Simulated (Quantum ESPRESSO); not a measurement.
# Infrared spectrum of KMgH₃ from first principles

KMgH₃ (space group Pm3̄m, No. 221), a = 3.918 Å. The modes were computed with LDA in Quantum ESPRESSO (a plane-wave cutoff of 680 eV and 6 × 6 × 6 k-points), at the computed lattice constants. Each line is drawn with a width of 6 cm⁻¹, chosen for the plot; the lines are those of transverse modes, and the longitudinal ones of polar modes lie higher.

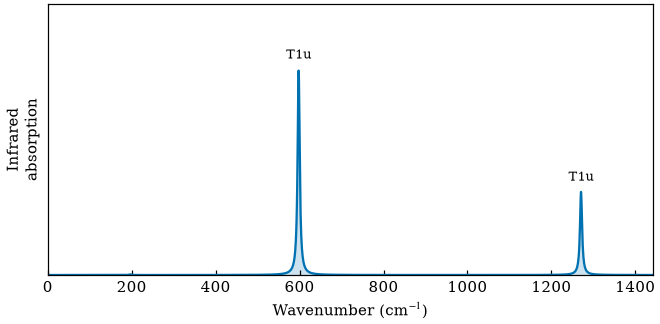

Of the 15 modes at the zone centre three are acoustic. The other 12 lie at four frequencies. The strongest infrared line is the T1u one at 597.8 cm⁻¹.

```
frequency (cm⁻¹)  modes  symmetry  infrared (strongest = 100)
           196.6      3       T1u                         0.3
           597.8      3       T1u                         100
           639.8      3       T2u                           0
          1270.6      3       T1u                          40
```

Wall times in the study that this comes from, which may hold more runs than are used here (LDA, KMgH3, 5 atoms, k-mesh 6×6×6, cutoff 50 Ry), on shared hosts:

| program | run | hardware | wall time |
| --- | --- | --- | --- |
| Quantum ESPRESSO's pw.x | SCF | 4 MPI ranks of Intel Xeon Platinum 8488C (Sapphire Rapids) | 7.1 s |
| Quantum ESPRESSO's ph.x | phonons by linear response | 4 MPI ranks of Intel Xeon Platinum 8488C (Sapphire Rapids) | 3.7 min |
| Quantum ESPRESSO's dynmat.x | zone-centre modes, IR and Raman | 1 thread of Intel Xeon Platinum 8488C (Sapphire Rapids) | 0.67 s |

Each time is that of one step. Some steps read the files of earlier runs, which need not all be listed here.

[This study's Quantum ESPRESSO runs used version 7.5.]
